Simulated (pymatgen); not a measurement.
# CrO₂: powder lines when the lattice is scaled

CrO₂ in the orthorhombic space group Cmcm, with a = 2.864 Å, b = 5.227 Å and c = 10.788 Å (computed by DFT). Kinematic patterns for Co Kα radiation (1.7903 Å), computed for this cell and for copies with all axes scaled by +0.5 % and +2.0 %.

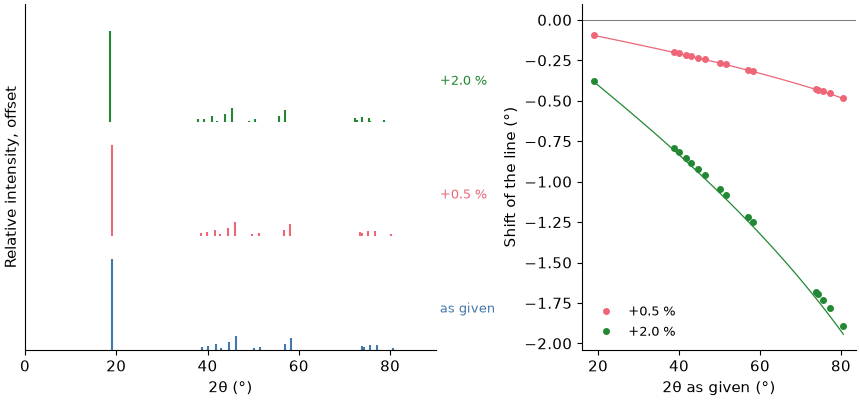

When every axis grows by 2.0 %, (002) at 19.10° moves by −0.38° and (202) at 80.60° by −1.89°. Differentiating Bragg's law gives Δ(2θ) = −2 tan θ · Δd/d (the curves on the right), so the same strain shifts lines at high angles most. That's why lattice constants are best taken from them. Whether CrO₂ takes this structure at room conditions isn't tested here.

Measured cost of the runs behind these results (pymatgen, X-ray powder pattern, CrO2): 3 runs, 1.8 to 2.3 s each, on 1 thread of AMD EPYC 7R43 (Zen 3), shared host.
